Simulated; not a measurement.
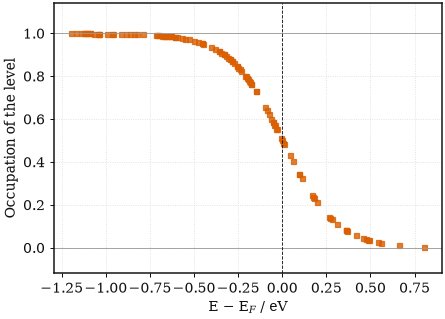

Occupations of the one-electron levels of the k mesh against their energy, from a run on Pt, space group P6_3/mmc (No. 194), 2 atoms in the cell, with the program.

Name the smearing function and its width.

Fermi-Dirac smearing with a width of 0.15 eV. The occupations stay between 0 and 1 and have long exponential tails; the slope at the Fermi level is 1/(4 × width).

Cost: the run behind this (2 atoms in its input) took 2.9 s of wall time on one thread of Arm Neoverse V1. The host was shared, and the program was a development build.
